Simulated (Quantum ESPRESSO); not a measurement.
# The crystal structure of Zr₅Ge₃

Zr₅Ge₃ (space group P6₃/mcm, No. 193); a = 8.099 Å and c = 5.623 Å. The picture shows the structure after relaxing cell and atoms with PBE in Quantum ESPRESSO.

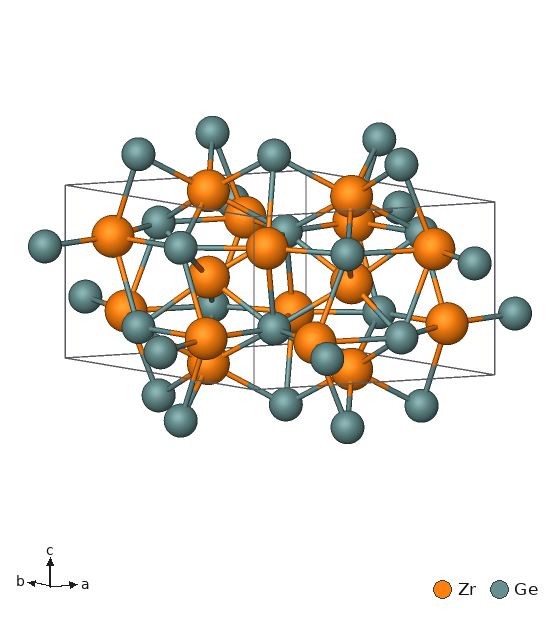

Thin lines mark the conventional cell. Atoms beyond the cell are drawn where they complete the neighbours of those inside.

Of the 10 Zr atoms in the cell, 6 have five Ge neighbours, two at 2.76 Å and three at 2.91–3.02 Å. The other 4 have six Ge neighbours, 2.87 Å away. Each Ge is bound to nine Zr. The bonds link all atoms into one three-dimensional net.

With 2 formula units in a cell of 319.4 Å³ the density is 7.01 g/cm³.

The run (Quantum ESPRESSO's pw.x, cell relaxation, PBE, Zr5Ge3, 16 atoms, k-mesh 6×6×4, cutoff 612.3 eV) took 45 min on 4 MPI ranks of Arm Neoverse V1, shared host.

[This study's Quantum ESPRESSO runs used version 7.5.]
